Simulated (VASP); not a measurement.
# Mesh, vacuum, cutoff and functional for the (0 0 1) face of NbAs, part 5 of 6

How far does the level below the vacuum of the (0 0 1) face of NbAs depend on the numerical settings, and how far on the functional? The start is a cell from a database of measured crystal structures.

VASP 6.6.1, plane waves and PAW; the level of theory is named at each step.

So far, highest filled level below the vacuum (eV): step 2 (the base run) 4.01; step 11 (a lower cutoff, ENCUT 210) 4.00; step 12 (a lower cutoff, ENCUT 280) 4.01; step 13 (another smearing width, SIGMA 0.02) 4.00; step 14 (another smearing width, SIGMA 0.4) 3.98.

**16. Another level, functional LDA, disp none**

This step: LDA; plane waves and PAW (As, Nb_pv) (VASP 6.6.1).

Beside the numerical settings stands the choice of exchange and correlation.

File INCAR:

```
SYSTEM = NbAs
PREC = Normal
ENCUT = 350
EDIFF = 1E-06
NELM = 120
ISMEAR = 0
SIGMA = 0.05
LREAL = .FALSE.
ALGO = Normal
GGA = CA
NBANDS = 40
LASPH = .TRUE.
LORBIT = 11
LWAVE = .FALSE.
LCHARG = .FALSE.
KPAR = 4
IDIPOL = 3
LDIPOL = .TRUE.
DIPOL = 0.5 0.5 0.5
LVHAR = .TRUE.
LVACPOTAV = .TRUE.
```

File POSCAR:

```
NbAs
1.0
    3.4517000000      0.0000000000      0.0000000000
    0.0000000000      3.4517000000      0.0000000000
    0.0000000000      0.0000000000     24.7411200000
As Nb
4 4
Direct
    0.0000000000      0.0000000000      0.3031390700
    0.5000000000      0.0000000000      0.4211612100
    0.5000000000      0.5000000000      0.5391833500
    0.0000000000      0.5000000000      0.6572054900
    0.5000000000      0.5000000000      0.3427945100
    0.0000000000      0.5000000000      0.4608166500
    0.0000000000      0.0000000000      0.5788387900
    0.5000000000      0.0000000000      0.6968609300
```

File KPOINTS:

```
Automatic mesh
0
Gamma
8 8 1
0 0 0
```

The projector-augmented-wave data sets are As and Nb_pv (PBE family, release 64).

On the command line:

```
> mpirun -np 4 vasp_std
```

What it wrote:

```text
[banner, memory and clock lines left out]
running    4 mpi-ranks, on    1 nodes
 distrk:  each k-point on    1 cores,    4 groups
 distr:  one band on    1 cores,    1 groups

 POSCAR found type information on POSCAR AsNb
 POSCAR found :  2 types and       8 ions
|                                                                             |
|               ----> ADVICE to this user running VASP <----                  |
|                                                                             |
|     You enforced a specific xc type in the INCAR file but a different       |
|     [... a line on the potential file left out ...]
|     I HOPE YOU KNOW WHAT YOU ARE DOING!                                     |
|                                                                             |

 LDA part: xc-table for (Slater(with rela. corr.)+CA(PZ))
 , standard interpolation
 POSCAR, INCAR and KPOINTS ok, starting setup
 FFT: planning ... GRIDC
 FFT: planning ... GRID_SOFT
 FFT: planning ... GRID
 WAVECAR not read
 entering main loop
       N       E                     dE             d eps       ncg     rms          rms(c)
DAV:   1     0.522379835320E+03    0.52238E+03   -0.25620E+04  2480   0.105E+03
DAV:   2    -0.281098619873E+02   -0.55049E+03   -0.53354E+03  2656   0.528E+02
DAV:   3    -0.728817077538E+02   -0.44772E+02   -0.43263E+02  3168   0.133E+02
DAV:   4    -0.746299963006E+02   -0.17483E+01   -0.16943E+01  3072   0.253E+01
DAV:   5    -0.747037265021E+02   -0.73730E-01   -0.72853E-01  3320   0.479E+00    0.373E+01
DAV:   6    -0.108601196220E+03   -0.33897E+02   -0.16141E+02  3256   0.581E+01    0.280E+01
DAV:   7    -0.159564761152E+03   -0.50964E+02   -0.15683E+03  3664   0.115E+02    0.962E+01
DAV:   8    -0.194186660399E+03   -0.34622E+02   -0.30090E+02  3112   0.887E+01    0.449E+01
DAV:   9    -0.701124743289E+02    0.12407E+03   -0.35784E+02  3528   0.987E+01    0.269E+01
DAV:  10    -0.695157072815E+02    0.59677E+00   -0.13051E+02  3008   0.525E+01    0.191E+01
DAV:  11    -0.698349144125E+02   -0.31921E+00   -0.38753E+01  3024   0.290E+01    0.134E+01
DAV:  12    -0.696917989037E+02    0.14312E+00   -0.75692E+00  2920   0.142E+01    0.889E+00
DAV:  13    -0.694120746179E+02    0.27972E+00   -0.78899E-01  3280   0.414E+00    0.750E+00
DAV:  14    -0.691003196748E+02    0.31175E+00   -0.35196E-01  3136   0.308E+00    0.582E+00
DAV:  15    -0.688949173681E+02    0.20540E+00   -0.27193E-01  3152   0.326E+00    0.422E+00
DAV:  16    -0.687893283517E+02    0.10559E+00   -0.22871E-01  2952   0.279E+00    0.316E+00
DAV:  17    -0.687899572685E+02   -0.62892E-03   -0.27884E-02  3024   0.118E+00    0.317E+00
DAV:  18    -0.687746061714E+02    0.15351E-01   -0.89203E-03  2464   0.502E-01    0.302E+00
DAV:  19    -0.687626912670E+02    0.11915E-01   -0.14382E-02  2768   0.558E-01    0.273E+00
DAV:  20    -0.687614672721E+02    0.12240E-02   -0.14829E-03  3048   0.231E-01    0.275E+00
DAV:  21    -0.687604019923E+02    0.10653E-02   -0.72702E-04  2672   0.134E-01    0.267E+00
DAV:  22    -0.687607799805E+02   -0.37799E-03   -0.18295E-04  3264   0.936E-02    0.264E+00
DAV:  23    -0.687606413726E+02    0.13861E-03   -0.30069E-04  2680   0.932E-02    0.260E+00
DAV:  24    -0.687600436035E+02    0.59777E-03   -0.20318E-04  2848   0.758E-02    0.256E+00
DAV:  25    -0.687595341233E+02    0.50948E-03   -0.93016E-05  2672   0.438E-02    0.251E+00
DAV:  26    -0.687596257584E+02   -0.91635E-04   -0.33082E-05  2864   0.317E-02    0.250E+00
DAV:  27    -0.687596824909E+02   -0.56732E-04   -0.20204E-05  2704   0.273E-02    0.248E+00
DAV:  28    -0.687598479120E+02   -0.16542E-03   -0.40927E-05  2904   0.316E-02    0.246E+00
DAV:  29    -0.687595446903E+02    0.30322E-03   -0.12231E-05  2480   0.201E-02    0.241E+00
DAV:  30    -0.687591234037E+02    0.42129E-03   -0.12670E-05  2384   0.210E-02    0.237E+00
[...]
DAV:  36    -0.687469066678E+02   -0.11742E-04   -0.11277E-04  2728   0.646E-02    0.774E-01
DAV:  37    -0.687468949716E+02    0.11696E-04   -0.40592E-06  2352   0.105E-02    0.772E-01
DAV:  38    -0.687467816898E+02    0.11328E-03   -0.10647E-05  2648   0.305E-02    0.735E-01
DAV:  39    -0.687467777554E+02    0.39343E-05   -0.85506E-06  2816   0.198E-02    0.679E-01
DAV:  40    -0.687466028533E+02    0.17490E-03   -0.10669E-04  3232   0.827E-02    0.460E-01
DAV:  41    -0.687465041248E+02    0.98728E-04   -0.86489E-05  3064   0.582E-02    0.352E-01
DAV:  42    -0.687464585547E+02    0.45570E-04   -0.51042E-05  2816   0.346E-02    0.300E-01
DAV:  43    -0.687463962169E+02    0.62338E-04   -0.10686E-04  2752   0.594E-02    0.204E-01
DAV:  44    -0.687463860889E+02    0.10128E-04   -0.41715E-05  2832   0.309E-02    0.168E-01
DAV:  45    -0.687463901597E+02   -0.40708E-05   -0.51204E-06  2416   0.140E-02    0.148E-01
DAV:  46    -0.687463807317E+02    0.94280E-05   -0.20164E-05  2512   0.263E-02    0.108E-01
DAV:  47    -0.687463805718E+02    0.15990E-06   -0.61608E-06  2392   0.121E-02
 [... a notice as in an earlier step ...]

   1 F= -.68746381E+02 E0= -.68743778E+02  d E =-.520433E-02
```

The job ended after 49 s (4 MPI ranks of Intel Xeon 6975P-C (Granite Rapids), shared host; peak memory 0.99 GiB; 2.8 min of CPU time).

Parts of OUTCAR (step 16):

```text
   NELECT =      64.0000    total number of electrons

 dipolmoment           0.000000      0.000000     -0.063906 electrons x Angstroem

 E-fermi :   0.4118

 k-point     1 :       0.0000    0.0000    0.0000
  band No.  band energies     occupation
    ...
     29      -0.5841      2.00000
     30      -0.5412      2.00000
     31       0.1790      2.00000
     32       0.2072      2.00000
     33       0.3690      1.77327
     34       1.2446      0.00000
     35       1.4275      0.00000
     36       1.6101      0.00000
     37       1.7309      0.00000
     38       2.3254      0.00000
    ...

  Total       -7.3454935     -6.6576779     -3.1471667      0.0000000      0.0000000      0.0000000
  in kB      -39.9251102    -36.1866118    -17.1058590      0.0000000      0.0000000      0.0000000
  external PRESSURE =     -31.0725270 kB  Pullay stress =       0.0000000 kB

 POSITION                                       TOTAL-FORCE (eV/Angst)
 -----------------------------------------------------------------------------------
      0.00000      0.00000      7.50000         0.000000      0.000000      0.228061
      1.72585      0.00000     10.42000         0.000000      0.000000      0.190411
      1.72585      1.72585     13.34000         0.000000      0.000000      0.130408
      0.00000      1.72585     16.26000         0.000000      0.000000      0.994392
      1.72585      1.72585      8.48112         0.000000      0.000000     -0.185467
      0.00000      1.72585     11.40112         0.000000      0.000000     -0.047168
      0.00000      0.00000     14.32112         0.000000      0.000000     -0.003638
      1.72585      0.00000     17.24112         0.000000      0.000000     -1.306998
 -----------------------------------------------------------------------------------
    total drift:                               -0.000000      0.000000      0.003074

  FREE ENERGIE OF THE ION-ELECTRON SYSTEM (eV)
  ---------------------------------------------------
  free  energy   TOTEN  =       -68.7463805718 eV

  energy  without entropy=      -68.7411762454  energy(sigma->0) =      -68.74377841

 vacuum level on the upper side and lower side of the slab         4.698         5.669

[... 8 parts as in an earlier step ...]

[... 9 further parts left out ...]
```

The PAW data sets were made with PBE, though LDA sets exist; this is a small mismatch.

This step gave:

```yaml
electronic_cycles: 47
free_energy_toten: -68.7464 eV
energy_at_zero_smearing: -68.7438 eV
fermi_energy: 0.4118 eV
dipole_moment: 0, 0, -0.06391 e·Å
vacuum_levels: 4.698, 5.669 eV
work_functions_of_the_upper_and_lower_face: 4.286, 5.257 eV
highest_filled_level_below_the_vacuum: 4.286 eV
```

Force by atom:

| atom | x (eV/Å) | y (eV/Å) | z (eV/Å) | size |
| --- | --- | --- | --- | --- |
| As1 | 0.00 | 0.00 | 0.23 | 0.23 |
| As2 | 0.00 | 0.00 | 0.19 | 0.19 |
| As3 | 0.00 | 0.00 | 0.13 | 0.13 |
| As4 | 0.00 | 0.00 | 0.99 | 0.99 |
| Nb5 | 0.00 | 0.00 | -0.19 | 0.19 |
| Nb6 | 0.00 | 0.00 | -0.05 | 0.05 |
| Nb7 | 0.00 | 0.00 | 0.00 | 0.00 |
| Nb8 | 0.00 | 0.00 | -1.31 | 1.31 |

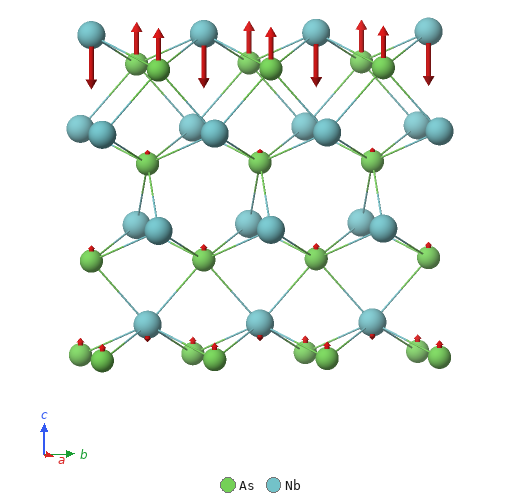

Force as arrows, the longest 1.31 eV/Å. 1×3×1 cells are drawn. Some periodic images of atoms are drawn too.

Against the base run its depth below the vacuum changes by +0.28 eV.

**17. Another level, functional PBEsol, disp none**

This step: PBEsol; plane waves and PAW (As, Nb_pv) (VASP 6.6.1).

Changes to INCAR since step 16:

```diff
@@ -9,3 +9,3 @@
 ALGO = Normal
-GGA = CA
+GGA = PS
 NBANDS = 40
```

POSCAR is that of step 16.

KPOINTS is that of step 16.

On the command line:

```
> mpirun -np 4 vasp_std
```

What it wrote:

```text
[banner, memory and clock lines left out]
running    4 mpi-ranks, on    1 nodes
[...]
[... a notice as in an earlier step ...]

 LDA part: xc-table for (Slater+PW92), standard interpolation
 POSCAR, INCAR and KPOINTS ok, starting setup
[...]
entering main loop
       N       E                     dE             d eps       ncg     rms          rms(c)
DAV:   1     0.523492038005E+03    0.52349E+03   -0.25629E+04  2480   0.105E+03
DAV:   2    -0.258939830954E+02   -0.54939E+03   -0.53250E+03  2664   0.528E+02
DAV:   3    -0.700669529048E+02   -0.44173E+02   -0.42667E+02  3168   0.133E+02
DAV:   4    -0.717839329434E+02   -0.17170E+01   -0.16636E+01  3072   0.251E+01
[...]
DAV:  36    -0.662457945346E+02   -0.14006E-04   -0.13224E-04  2696   0.664E-02    0.844E-01
DAV:  37    -0.662457956526E+02   -0.11181E-05   -0.42255E-06  2360   0.110E-02    0.843E-01
DAV:  38    -0.662457948578E+02    0.79482E-06   -0.25257E-07  1600   0.430E-03
 [... a notice as in an earlier step ...]

   1 F= -.66245795E+02 E0= -.66243577E+02  d E =-.443490E-02
 [... a notice as in an earlier step ...]
```

Run time: 44 s. Hardware: 4 MPI ranks; peak memory 1.1 GiB; 2.5 min of CPU time.

OUTCAR, selected parts (step 17):

```text
  Total       -5.1749647     -4.1665481     -1.1995372      0.0000000      0.0000000      0.0000000
  in kB      -28.1275909    -22.6465237     -6.5198691      0.0000000      0.0000000      0.0000000
  external PRESSURE =     -19.0979945 kB  Pullay stress =       0.0000000 kB

 POSITION                                       TOTAL-FORCE (eV/Angst)
 -----------------------------------------------------------------------------------
      0.00000      0.00000      7.50000         0.000000      0.000000      0.065243
      1.72585      0.00000     10.42000         0.000000      0.000000      0.206884
      1.72585      1.72585     13.34000         0.000000      0.000000      0.129799
      0.00000      1.72585     16.26000         0.000000      0.000000      0.984159
      1.72585      1.72585      8.48112         0.000000      0.000000     -0.203824
      0.00000      1.72585     11.40112         0.000000      0.000000     -0.019269
      0.00000      0.00000     14.32112         0.000000      0.000000     -0.016630
      1.72585      0.00000     17.24112         0.000000      0.000000     -1.146362
 -----------------------------------------------------------------------------------
    total drift:                               -0.000000      0.000000      0.012540

  FREE ENERGIE OF THE ION-ELECTRON SYSTEM (eV)
  ---------------------------------------------------
  free  energy   TOTEN  =       -66.2457948578 eV

  energy  without entropy=      -66.2413599618  energy(sigma->0) =      -66.24357741

[... 2 parts as in an earlier step ...]

[... 1 further part left out ...]
[key lines of the parts left out:]
E-fermi :   0.5358
```

The PAW data sets were made with PBE, which is usual practice but a small mismatch for other functionals.

Against the base run its depth below the vacuum changes by +0.07 eV. The program printed no vacuum level, so the number is read from the planar average a third of the way across the gap.

**18. Another level, functional RPBE, disp none**

This step: RPBE; plane waves and PAW (As, Nb_pv) (VASP 6.6.1).

Changes to INCAR since step 17:

```diff
@@ -9,3 +9,3 @@
 ALGO = Normal
-GGA = PS
+GGA = RP
 NBANDS = 40
```

POSCAR is that of step 17.

KPOINTS is that of step 17.

On the command line:

```
> mpirun -np 4 vasp_std
```

What it wrote:

```text
[... set-up lines as in an earlier step ...]
 entering main loop
       N       E                     dE             d eps       ncg     rms          rms(c)
DAV:   1     0.530800771198E+03    0.53080E+03   -0.25619E+04  2472   0.105E+03
DAV:   2    -0.169985008561E+02   -0.54780E+03   -0.53079E+03  2664   0.527E+02
DAV:   3    -0.611353889627E+02   -0.44137E+02   -0.42631E+02  3168   0.133E+02
DAV:   4    -0.628548519791E+02   -0.17195E+01   -0.16624E+01  3056   0.250E+01
[...]
DAV:  44    -0.579283766233E+02   -0.26772E-04   -0.91833E-05  2944   0.506E-02    0.891E-02
DAV:  45    -0.579283856999E+02   -0.90766E-05   -0.12408E-05  2504   0.207E-02    0.719E-02
DAV:  46    -0.579283853356E+02    0.36433E-06   -0.35698E-06  2176   0.109E-02
 [... a notice as in an earlier step ...]

   1 F= -.57928385E+02 E0= -.57925855E+02  d E =-.505982E-02
```

Wall time 53 s (4 MPI ranks); peak memory 1.1 GiB; 3.1 min of CPU time.

OUTCAR, selected parts (step 18):

```text
  Total        1.9400495      3.0798783      3.8929627      0.0000000      0.0000000      0.0000000
  in kB       10.5447904     16.7401252     21.1594991      0.0000000      0.0000000      0.0000000
  external PRESSURE =      16.1481382 kB  Pullay stress =       0.0000000 kB

 POSITION                                       TOTAL-FORCE (eV/Angst)
 -----------------------------------------------------------------------------------
      0.00000      0.00000      7.50000         0.000000      0.000000     -0.426047
      1.72585      0.00000     10.42000         0.000000      0.000000      0.199902
      1.72585      1.72585     13.34000         0.000000      0.000000      0.146552
      0.00000      1.72585     16.26000         0.000000      0.000000      1.068875
      1.72585      1.72585      8.48112         0.000000      0.000000     -0.276269
      0.00000      1.72585     11.40112         0.000000      0.000000     -0.064104
      0.00000      0.00000     14.32112         0.000000      0.000000     -0.005281
      1.72585      0.00000     17.24112         0.000000      0.000000     -0.643629
 -----------------------------------------------------------------------------------
    total drift:                               -0.000000      0.000000      0.000446

  FREE ENERGIE OF THE ION-ELECTRON SYSTEM (eV)
  ---------------------------------------------------
  free  energy   TOTEN  =       -57.9283853356 eV

  energy  without entropy=      -57.9233255118  energy(sigma->0) =      -57.92585542

[... 2 parts as in an earlier step ...]

[... 1 further part left out ...]
[key lines of the parts left out:]
E-fermi :   0.7942
```

Against the base run its depth below the vacuum changes by -0.17 eV.

**19. Another level, functional optB88-vdW, disp nonlocal**

This step: optB88-vdW; plane waves and PAW (As, Nb_pv) (VASP 6.6.1).

Changes to INCAR since step 18:

```diff
@@ -9,5 +9,9 @@
 ALGO = Normal
-GGA = RP
+GGA = BO
+AGGAC = 0
+LUSE_VDW = .TRUE.
+PARAM1 = 0.1833333333
+PARAM2 = 0.22
+LASPH = .TRUE.
 NBANDS = 40
-LASPH = .TRUE.
 LORBIT = 11
```

POSCAR is that of step 18.

KPOINTS is that of step 18.

On the command line:

```
> mpirun -np 4 vasp_std
```

What it wrote:

```text
[banner, memory and clock lines left out]
running    4 mpi-ranks, on    1 nodes
[...]
|                                                                             |
|               ----> ADVICE to this user running VASP <----                  |
|                                                                             |
|     You have switched on vdW-DFT.                                           |
|     This routine was written and supplied by Jiri Klimes. We recommend      |
|     that you carefully read and cite the following publications:            |
|       J. Klimes, D.R. Bowler, A. Michelides                                 |
|          J. Phys.: Cond Matt. 22 022201 (2010)                              |
|       J. Klimes, D.R. Bowler, A. Michelides                                 |
|          Phys. Rev. B. 83, 195131 (2011)                                    |
|     and references therein.                                                 |
|                                                                             |

 [... a notice as in an earlier step ...]

 LDA part: xc-table for (Slater+PW92), standard interpolation
 POSCAR, INCAR and KPOINTS ok, starting setup
[...]
entering main loop
       N       E                     dE             d eps       ncg     rms          rms(c)
DAV:   1     0.543940416597E+03    0.54394E+03   -0.25531E+04  2480   0.105E+03
DAV:   2    -0.150493252633E+01   -0.54545E+03   -0.52824E+03  2664   0.525E+02
DAV:   3    -0.468611825119E+02   -0.45356E+02   -0.43842E+02  3168   0.134E+02
DAV:   4    -0.486241225314E+02   -0.17629E+01   -0.17024E+01  3032   0.256E+01
[...]
DAV:  50    -0.435142761755E+02   -0.84761E-05   -0.17853E-04  1688   0.132E-02    0.128E-03
DAV:  51    -0.435142703980E+02    0.57775E-05   -0.11355E-05  1640   0.988E-03    0.320E-04
DAV:  52    -0.435142698753E+02    0.52274E-06   -0.55608E-06  1568   0.825E-03
 [... a notice as in an earlier step ...]

   1 F= -.43514270E+02 E0= -.43511310E+02  d E =-.591994E-02
```

It took 2.3 min on 4 MPI ranks; peak memory 1.9 GiB; 8.4 min of CPU time.

OUTCAR, selected parts (step 19):

```text
  Total        0.6973639      1.7295150      3.1644190      0.0000000      0.0000000      0.0000000
  in kB        3.7903962      9.4004681     17.1996306      0.0000000      0.0000000      0.0000000
  external PRESSURE =      10.1301650 kB  Pullay stress =       0.0000000 kB

 POSITION                                       TOTAL-FORCE (eV/Angst)
 -----------------------------------------------------------------------------------
      0.00000      0.00000      7.50000         0.000000      0.000000     -0.359070
      1.72585      0.00000     10.42000         0.000000      0.000000      0.210268
      1.72585      1.72585     13.34000         0.000000      0.000000      0.147044
      0.00000      1.72585     16.26000         0.000000      0.000000      1.082399
      1.72585      1.72585      8.48112         0.000000      0.000000     -0.275504
      0.00000      1.72585     11.40112         0.000000      0.000000     -0.061916
      0.00000      0.00000     14.32112         0.000000      0.000000     -0.018180
      1.72585      0.00000     17.24112         0.000000      0.000000     -0.725041
 -----------------------------------------------------------------------------------
    total drift:                               -0.000000     -0.000000     -0.006808

  FREE ENERGIE OF THE ION-ELECTRON SYSTEM (eV)
  ---------------------------------------------------
  free  energy   TOTEN  =       -43.5142698753 eV

  energy  without entropy=      -43.5083499359  energy(sigma->0) =      -43.51130991

[... 2 parts as in an earlier step ...]

[... 1 further part left out ...]
[key lines of the parts left out:]
E-fermi :   0.4974
```

Against the base run its depth below the vacuum changes by +0.36 eV.

[end of part 5 of 6]

[Lines on the potential files, build, host, timing and source positions are cut from VASP's logs without a mark.]

[Logs are printed without paths, hosts, clocks, repeated set-up lines and the standing remarks that a program may print on its own settings, such as how far it seeks lower states.]

[Hosts, paths, dates, database ids (printed as entryN), source tags and the programs' standing remarks are cut or masked in the printed files.]

[Runs that stopped without an error message from VASP are left out.]

[In band tables of VASP the shares of atoms and orbitals are scaled to a sum of 1 inside the atoms' spheres.]
